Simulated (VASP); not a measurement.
# Al2O3: single-point calculation

The run: single-point calculation of Al2O3 (5 atoms in the cell). Method and program: Kohn-Sham DFT of a periodic cell, PBE, VASP PAW PBE potentials, soft, no spin polarisation (VASP 6.6.1).

The structure derives from a Materials Project entry. It belongs to a series of runs on one base structure; here: grid = ENCUT=300 k=5x5x2 ISMEAR=0 SIGMA=0.05 PREC=Accurate EDIFF=1e-07 LREAL=False ADDGRID=False LASPH=True.

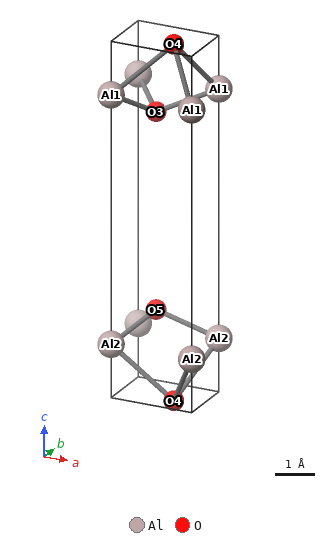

Fig. 1: The input geometry (ball-and-stick view of the cell of the calculation, seen slightly off an axis; atoms are numbered from 1 in the order of the input).

### Summary

```csv
quantity,value
outcome,converged
space group (tolerance 0.01 Å),P-6m2 (187)
electrons treated,24
free energy,−36.3013 eV
Fermi energy,1.429 eV
gap on the k-point mesh,4.77 eV
pressure,−0.83 GPa
largest force (length of the vector),0.069 eV/Å
hardware,"1 thread of Intel Xeon (Sapphire Rapids), 64 GiB of memory available, shared host"
wall time,7.3 s
peak memory,0.13 GiB
```

### Remarks

Settings chosen away from the usual ones: grid = ENCUT=300 k=5x5x2 ISMEAR=0 SIGMA=0.05 PREC=Accurate EDIFF=1e-07 LREAL=False ADDGRID=False LASPH=True. The settings depart from the standard set-up of this series, which can bear on the numbers.

### INCAR
```
SYSTEM = Al2O3
  ADDGRID = .FALSE.
  ALGO = Normal
  EDIFF = 1E-7
  ENCUT = 300
  GGA = PE
  ISIF = 2
  ISMEAR = 0
  LASPH = .TRUE.
  LCHARG = .FALSE.
  LREAL = .FALSE.
  LWAVE = .FALSE.
  NBANDS = 20
  NELM = 100
  PREC = Accurate
  SIGMA = 0.05
```

### KPOINTS
```
k-points
0
G
  5 5 2
  0 0 0
```

### POSCAR
```
Al2O3
1.0
    2.8843249483      0.0000000000      0.0000000000
   -1.4421624742      2.4978986780      0.0000000000
    0.0000000000      0.0000000000      9.3367544600
Al O
2 3
Direct
    0.0000000000      0.0000000000      0.8500076700
    0.0000000000      0.0000000000      0.1499923300
    0.3333333333      0.6666666667      0.7776830800
    0.6666666667      0.3333333333      0.0000000000
    0.3333333333      0.6666666667      0.2223169200
```

Launched with:
```bash
cat potpaw_PBE.64/Al/POTCAR potpaw_PBE.64/O_s/POTCAR > POTCAR
mpirun -np 1 vasp_std > vasp.out
```

### OSZICAR
```
N       E                     dE             d eps       ncg     rms          rms(c)
DAV:   1     0.817229334379E+02    0.81723E+02   -0.93499E+03   408   0.712E+02
DAV:   2    -0.372550299501E+02   -0.11898E+03   -0.11722E+03   440   0.243E+02
DAV:   3    -0.408589434774E+02   -0.36039E+01   -0.35961E+01   532   0.401E+01
DAV:   4    -0.408944411022E+02   -0.35498E-01   -0.35496E-01   456   0.416E+00
DAV:   5    -0.408951914663E+02   -0.75036E-03   -0.75036E-03   512   0.574E-01    0.205E+01
DAV:   6    -0.363271678860E+02    0.45680E+01   -0.14937E+01   468   0.342E+01    0.336E+01
DAV:   7    -0.363672885879E+02   -0.40121E-01   -0.42663E-01   448   0.436E+00    0.333E+01
DAV:   8    -0.365290614030E+02   -0.16177E+00   -0.59984E-01   448   0.789E+00    0.281E+01
DAV:   9    -0.368733683266E+02   -0.34431E+00   -0.70090E-01   464   0.722E+00    0.217E+01
DAV:  10    -0.373076726615E+02   -0.43430E+00   -0.48047E-01   472   0.701E+00    0.232E+01
DAV:  11    -0.370502119182E+02    0.25746E+00   -0.80631E-02   468   0.260E+00    0.205E+01
DAV:  12    -0.367453187626E+02    0.30489E+00   -0.17104E-01   428   0.381E+00    0.162E+01
DAV:  13    -0.366057255596E+02    0.13959E+00   -0.69263E-02   456   0.224E+00    0.134E+01
DAV:  14    -0.364656363826E+02    0.14009E+00   -0.95661E-02   424   0.282E+00    0.995E+00
DAV:  15    -0.363469958160E+02    0.11864E+00   -0.17821E-01   444   0.378E+00    0.520E+00
DAV:  16    -0.363328535758E+02    0.14142E-01   -0.13003E-02   480   0.880E-01    0.423E+00
DAV:  17    -0.363194414998E+02    0.13412E-01   -0.82470E-03   448   0.833E-01    0.325E+00
DAV:  18    -0.363052530286E+02    0.14188E-01   -0.24359E-02   448   0.139E+00    0.160E+00
DAV:  19    -0.363025337064E+02    0.27193E-02   -0.48100E-03   480   0.572E-01    0.870E-01
DAV:  20    -0.363017857202E+02    0.74799E-03   -0.76714E-04   448   0.239E-01    0.556E-01
DAV:  21    -0.363013876759E+02    0.39804E-03   -0.76549E-04   456   0.243E-01    0.239E-01
DAV:  22    -0.363013652524E+02    0.22423E-04   -0.39271E-05   464   0.479E-02    0.178E-01
DAV:  23    -0.363013356468E+02    0.29606E-04   -0.24064E-05   424   0.470E-02    0.125E-01
DAV:  24    -0.363013050016E+02    0.30645E-04   -0.83360E-05   444   0.828E-02    0.278E-02
DAV:  25    -0.363013038759E+02    0.11258E-05   -0.72363E-06   480   0.207E-02    0.578E-03
DAV:  26    -0.363013038829E+02   -0.70404E-08   -0.23926E-07   404   0.400E-03
   1 F= -.36301304E+02 E0= -.36301304E+02  d E =-.541709E-20
```

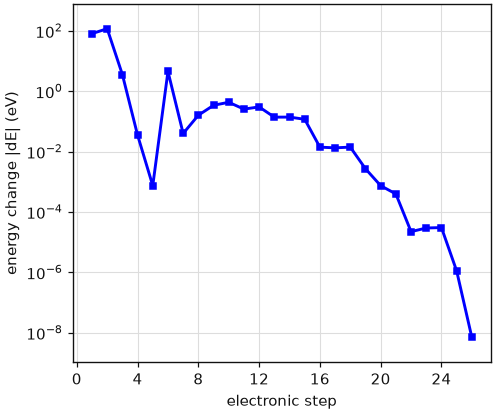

Fig. 2: Convergence of the self-consistent field: energy change |dE| against the electronic step. It takes 26 electronic steps. The density is held fixed in the first few steps, and dE rises again when its update begins.

### Parts of OUTCAR
```
SYSTEM = Al2O3
   EDIFF = 1E-7
   ENCUT = 300
   GGA = PE
   ISIF = 2
   ISMEAR = 0
   LASPH = .TRUE.
   LREAL = .FALSE.
   NELM = 100
   PREC = Accurate

 Found     10 irreducible k-points:

 Following reciprocal coordinates:
            Coordinates               Weight
  0.000000  0.000000  0.000000      1.000000
  0.200000  0.000000  0.000000      6.000000
  0.400000 -0.000000  0.000000      6.000000
  0.200000  0.200000  0.000000      6.000000
  0.400000  0.200000  0.000000      6.000000
  0.000000  0.000000  0.500000      1.000000
   k-points           NKPTS =     10   k-points in BZ     NKDIM =     10   number of bands    NBANDS=     20
   number of dos      NEDOS =    301   number of ions     NIONS =      5
   total plane-waves  NPLWV =  13824
   dimension x,y,z NGX =    16 NGY =   16 NGZ =   54
   dimension x,y,z NGXF=    32 NGYF=   32 NGZF=  108
   ions per type =               2   3
   NGX,Y,Z   is equivalent  to a cutoff of   9.22,  9.22,  9.61 a.u.
   NGXF,Y,Z  is equivalent  to a cutoff of  18.44, 18.44, 19.23 a.u.
 SYSTEM =  Al2O3
   PREC   = accura    normal or accurate (medium, high low for compatibility)
   ISTART =      0    job   : 0-new  1-cont  2-samecut
   ICHARG =      2    charge: 1-file 2-atom 10-const
   ISPIN  =      1    spin polarized calculation?
   LNONCOLLINEAR =      F non collinear calculations
   LSORBIT =      F    spin-orbit coupling
   LASPH  =      T    aspherical Exc in radial PAW
   ENCUT  =  300.0 eV  22.05 Ry    4.70 a.u.   4.07  4.07 13.19*2*pi/ulx,y,z
   NELM   =    100;   NELMIN=  2; NELMDL= -5     # of ELM steps
   EDIFF  = 0.1E-06   stopping-criterion for ELM
   LREAL  =      F    real-space projection
   EDIFFG = 0.1E-05   stopping-criterion for IOM
   NSW    =      0    number of steps for IOM
   IBRION =     -1    ionic relax: 0-MD 1-quasi-New 2-CG
   NFREE  =      0    steps in history (QN), initial steepest desc. (CG)
   ISIF   =      2    stress and relaxation
   ISYM   =      2    0-nonsym 1-usesym 2-fastsym
   POTIM  = 0.5000    time-step for ionic-motion
   TEBEG  =    0.0;   TEEND  =   0.0 temperature during run
   PSTRESS=    0.0 pullay stress
   NELECT =      24.0000    total number of electrons
   NUPDOWN=      -1.0000    fix difference up-down
   EMIN   =  10.00;   EMAX   =-10.00  energy-range for DOS
   EFERMI =   0.00;   METHOD = LEGACY
   ISMEAR =     0;   SIGMA  =   0.05  broadening in eV -4-tet -1-fermi 0-gaus
   EFERMI_NEDOS =   21; number of points for ismear=-14 and -15
   IALGO  =     38    algorithm
   IMIX   =      4    mixing-type and parameters
     AMIX     =   0.40;   BMIX     =  1.00
     AMIX_MAG =   1.60;   BMIX_MAG =  1.00
  volume/ion in A,a.u.               =      13.45        90.79
  Fermi-wavevector in a.u.,A,eV,Ry     =   1.161111  2.194181 18.343074  1.348178
  Thomas-Fermi vector in A             =   2.297686
   LORBIT       =      0    0 simple, 1 ext, 2 COOP (PROOUT), +10 PAW based schemes
   GGA     = PE    functional components
   LHFCALC =     F    Hartree Fock is set to
   AEXX    =    0.0000 exact exchange contribution
   IVDW    =     0    specifies the selected vdW correction
   LEPSILON=     F    determine dielectric tensor
   LRPA    =     F    only Hartree local field effects (RPA)
 non-spin polarized calculation
 Gauss-broadening in eV      SIGMA  =   0.05
  energy-cutoff  :      300.00
  volume of cell :       67.27
 maximum number of plane-waves:       804
   NGX =  9   NGY =  9   NGZ = 27

 number of electron      23.9999988 magnetization

 Free energy of the ion-electron system (eV)
  ---------------------------------------------------
  ext. energy  EPLUGINS =         0.00000000
  ---------------------------------------------------
  free energy    TOTEN  =       -36.30130388 eV

  energy without entropy =      -36.30130388  energy(sigma->0) =      -36.30130388

 E-fermi :   1.4286     XC(G=0):  -8.5347     alpha+bet :-10.8953

 val. band max:        1.1085144275   @ k =   0.2000   0.0000   0.0000
 cond. band min:       5.8751310211   @ k =   0.0000   0.0000   0.0000
 fundamental gap:      4.7666165935
 Fermi energy:         1.4285898626

 k-point     1 :       0.0000    0.0000    0.0000
  band No.  band energies     occupation
      1     -17.5955      2.00000
      2     -16.5685      2.00000
      3     -15.3823      2.00000
      4      -3.8439      2.00000
      5      -0.9710      2.00000
      6      -0.3639      2.00000
      7      -0.3639      2.00000
      8      -0.1337      2.00000
      9      -0.1337      2.00000
     10       0.5715      2.00000
     11       0.5715      2.00000
     12       0.8791      2.00000
     13       5.8751      0.00000
     14       8.5580      0.00000
     15       8.9421      0.00000
     16      10.2770      0.00000
     17      14.0314      0.00000
     18      15.3496      0.00000
     19      16.0029      0.00000
     20      16.0029      0.00000

 k-point     2 :       0.2000    0.0000    0.0000
  band No.  band energies     occupation
      1     -17.1314      2.00000
      2     -16.2298      2.00000
      3     -15.2348      2.00000
      4      -3.6855      2.00000
      5      -2.3124      2.00000
      6      -1.4350      2.00000
      7      -1.4288      2.00000
      8      -0.7798      2.00000
      9      -0.3984      2.00000
     10       0.1287      2.00000
     11       0.4335      2.00000
     12       1.1085      2.00000
     13       7.5981      0.00000
     14       9.4360      0.00000
     15      10.0216      0.00000
     16      11.3527      0.00000
     17      13.1942      0.00000
     18      13.9422      0.00000
     19      14.2148      0.00000
     20      14.9778      0.00000

 k-point     3 :       0.4000   -0.0000    0.0000
  band No.  band energies     occupation
      1     -16.1009      2.00000
      2     -15.6065      2.00000
      3     -15.1436      2.00000
      4      -4.4848      2.00000
      5      -4.4447      2.00000
      6      -3.0166      2.00000
      7      -1.3711      2.00000
      8      -1.3244      2.00000
      9      -0.7887      2.00000
     10       0.1562      2.00000
     11       0.4913      2.00000
     12       0.5666      2.00000
     13       8.8370      0.00000
     14      10.1238      0.00000
     15      10.3254      0.00000
     16      12.0956      0.00000
     17      12.3172      0.00000
     18      14.0942      0.00000
     19      14.3304      0.00000
     20      15.2825      0.00000

 k-point     4 :       0.2000    0.2000    0.0000
  band No.  band energies     occupation
      1     -16.3677      2.00000
      2     -15.7380      2.00000
      3     -15.1057      2.00000
      4      -3.9743      2.00000
      5      -3.5784      2.00000
      6      -2.9465      2.00000
      7      -1.6989      2.00000
      8      -1.4359      2.00000
      9      -1.0450      2.00000
     10      -0.4837      2.00000
     11       0.6717      2.00000
     12       0.8616      2.00000
     13       9.3104      0.00000
     14      10.8030      0.00000
     15      10.9993      0.00000
     16      11.8880      0.00000
     17      12.4278      0.00000
     18      13.6374      0.00000
     19      13.7994      0.00000
     20      14.5526      0.00000

 k-point     5 :       0.4000    0.2000    0.0000
  band No.  band energies     occupation
      1     -15.6276      2.00000
      2     -15.4025      2.00000
      3     -15.2326      2.00000
      4      -4.5358      2.00000
      5      -4.2890      2.00000
      6      -2.9707      2.00000
      7      -2.4570      2.00000
      8      -2.2193      2.00000
      9      -1.0573      2.00000
     10      -0.5149      2.00000
     11       0.2835      2.00000
     12       0.9956      2.00000
     13      10.0681      0.00000
     14      10.5611      0.00000
     15      11.3242      0.00000
     16      12.8443      0.00000
     17      13.4582      0.00000
     18      14.0643      0.00000
     19      14.4488      0.00000
     20      14.6016      0.00000

 k-point     6 :       0.0000    0.0000    0.5000
  band No.  band energies     occupation
      1     -17.5962      2.00000
      2     -16.5694      2.00000
      3     -15.3834      2.00000
      4      -3.8496      2.00000
      5      -0.9383      2.00000
      6      -0.3636      2.00000
      7      -0.3636      2.00000
      8      -0.1340      2.00000
      9      -0.1340      2.00000
     10       0.5711      2.00000
     11       0.5711      2.00000
     12       0.8291      2.00000
     13       6.0083      0.00000
     14       8.1216      0.00000
     15       9.1084      0.00000
     16      10.5880      0.00000
     17      13.8219      0.00000
     18      14.8302      0.00000
     19      16.0029      0.00000
     20      16.0029      0.00000

 [... further k-points ...]

------------------------ aborting loop because EDIFF is reached ----------------------------------------

  FORCE on cell =-STRESS in cart. coord.  units (eV):
  Direction    XX          YY          ZZ          XY          YZ          ZX
  --------------------------------------------------------------------------------------
  -------------------------------------------------------------------------------------
  Total       -0.2040999     -0.2040999     -0.6377686      0.0000000      0.0000000     -0.0000000
  in kB       -4.8611442     -4.8611442    -15.1900349      0.0000000      0.0000000     -0.0000000
  external PRESSURE =      -8.3041078 kB  Pullay stress =       0.0000000 kB

 VOLUME and BASIS-vectors are now :
 -----------------------------------------------------------------------------
  energy-cutoff  :      300.00
  volume of cell :       67.27
      direct lattice vectors                 reciprocal lattice vectors
     2.884324948  0.000000000  0.000000000     0.346701574  0.200168247  0.000000000
    -1.442162474  2.497898678  0.000000000     0.000000000  0.400336494  0.000000000
     0.000000000  0.000000000  9.336754460     0.000000000  0.000000000  0.107103598

 POSITION                                       TOTAL-FORCE (eV/Angst)
 -----------------------------------------------------------------------------------
      0.00000      0.00000      7.93631         0.000000      0.000000     -0.068750
      0.00000      0.00000      1.40044         0.000000      0.000000      0.068750
     -0.00000      1.66527      7.26104         0.000000     -0.000000      0.039758
      1.44216      0.83263      0.00000        -0.000000      0.000000      0.000000
     -0.00000      1.66527      2.07572         0.000000     -0.000000     -0.039758
 -----------------------------------------------------------------------------------
    total drift:                                0.000000     -0.000000     -0.000000

  FREE ENERGIE OF THE ION-ELECTRON SYSTEM (eV)
  ---------------------------------------------------
  free  energy   TOTEN  =       -36.3013038829 eV

  energy  without entropy=      -36.3013038829  energy(sigma->0) =      -36.30130388
```

### CONTCAR
```
Al2O3
   1.00000000000000
     2.8843249483000002    0.0000000000000000    0.0000000000000000
    -1.4421624742000001    2.4978986779999999    0.0000000000000000
     0.0000000000000000    0.0000000000000000    9.3367544599999999
  Al              O
     2     3
Direct
     0.0000000000000000    0.0000000000000000    0.8500076699999966
     0.0000000000000000    0.0000000000000000    0.1499923300000034
     0.3333333332999970    0.6666666667000030    0.7776830800000027
     0.6666666667000030    0.3333333332999970    0.0000000000000000
     0.3333333332999970    0.6666666667000030    0.2223169199999973

  0.00000000E+00  0.00000000E+00  0.00000000E+00
  0.00000000E+00  0.00000000E+00  0.00000000E+00
  0.00000000E+00  0.00000000E+00  0.00000000E+00
  0.00000000E+00  0.00000000E+00  0.00000000E+00
  0.00000000E+00  0.00000000E+00  0.00000000E+00
```
